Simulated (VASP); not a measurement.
# Which axis? Three views of Zr₂Ni

Zr₂Ni in the tetragonal space group I4/mcm, with a = 6.450 Å and c = 5.225 Å. The picture shows the structure after relaxing cell and atoms with r²SCAN with rVV10 dispersion in VASP.

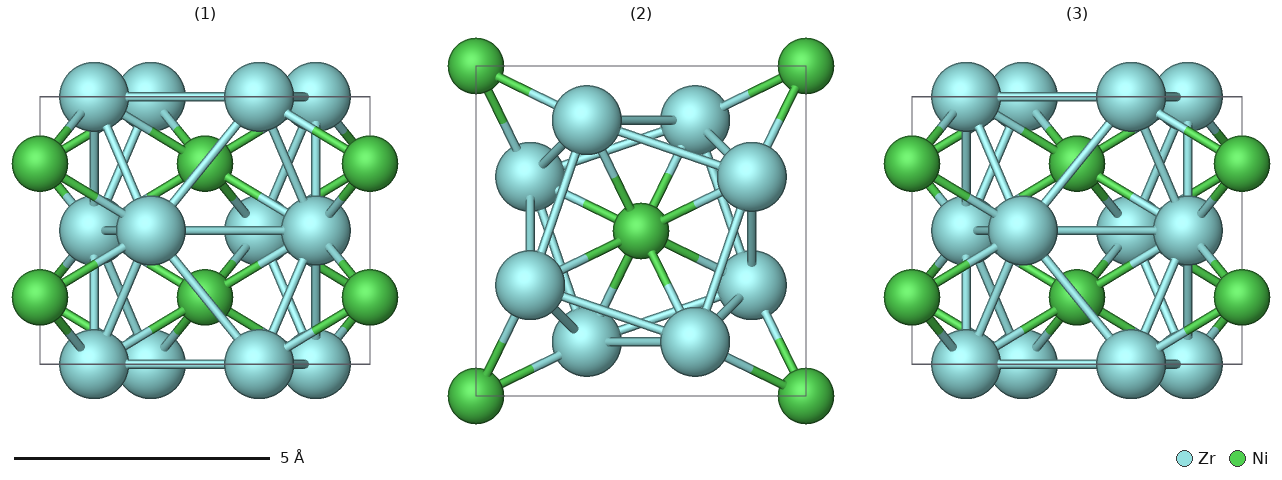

## Questions

1. Which panel looks down c?

## Answers

1. Panel (2). Down c the outline of a tetragonal cell is a square, 6.45 Å on a side. The other two show rectangles of 6.45 by 5.22 Å.

Atoms that lie behind one another merge in such a view: the 22 balls drawn show at 18 places down a, 18 places down b and 13 places down c.

Run time: 11 min on 8 MPI ranks of Intel Xeon 6975P-C (Granite Rapids), shared host (VASP, cell relaxation, r2SCAN+rVV10, spin-polarised, Zr2Ni, 6 atoms, k-mesh 7×7×7, cutoff 400 eV).
